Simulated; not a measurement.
# How the valence spectrum of ZnSnN₂ changes with photon energy

ZnSnN₂ (space group Pna2₁, No. 33), with a = 5.854 Å, b = 6.737 Å and c = 5.481 Å. Computed with RPBE (a plane-wave cutoff of 420 eV and 4 × 4 × 4 k-points); the density of states was taken on 8 × 6 × 8 k-points. Each shell's density of states is weighted with its atomic cross section and broadened (Gaussian of 0.15 eV, Lorentzian of 0.1 eV growing by 0.05 eV per eV of depth).

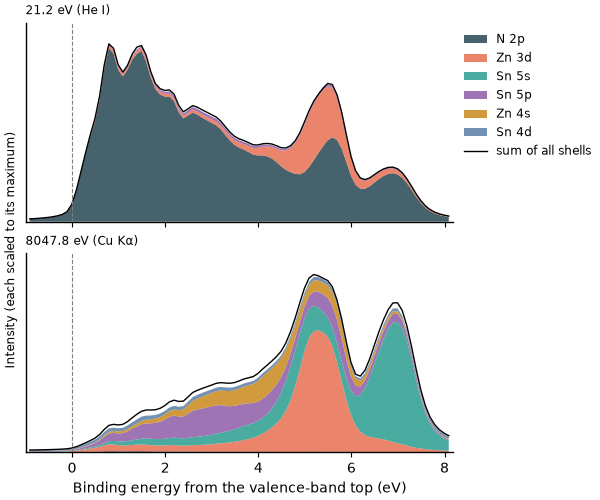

At 21.2 eV the plotted intensity is mostly N 2p (86 %) with Zn 3d (12 %). At 8047.8 eV the plotted intensity is a mix of Sn 5s (33 %), Zn 3d (30 %) and Sn 5p (18 %). The share of Sn 5s grows the most on going to the higher photon energy. Between 21.2 and 8047.8 eV the cross section per electron falls by a factor of 8.5 × 10⁷ for N 2p and of 260000 for Zn 3d. Other strong lines lie outside the plot: N 2s at 13.4 eV (with 8047.8 eV photons) and Sn 4d at 20.9 eV (with 8047.8 eV photons). Measured levels of such inner shells lie deeper. Spin–orbit coupling, left out here, splits the Sn 4d line.

The levels are Kohn–Sham ones, so measured peaks can lie elsewhere, and satellites and background are missing. RPBE puts filled localised shells such as Zn 3d too high; measured ones lie deeper as a rule. Spin–orbit coupling is left out; with Sn it would split and shift some states.

Measured cost: 1.8 min on 4 threads of AMD EPYC 7B13 (Zen 3), shared host (SCF, bands and DOS, RPBE, ZnSnN2, 16 atoms, k-mesh 4×4×4, cutoff 420 eV, dense mesh 8×6×8).
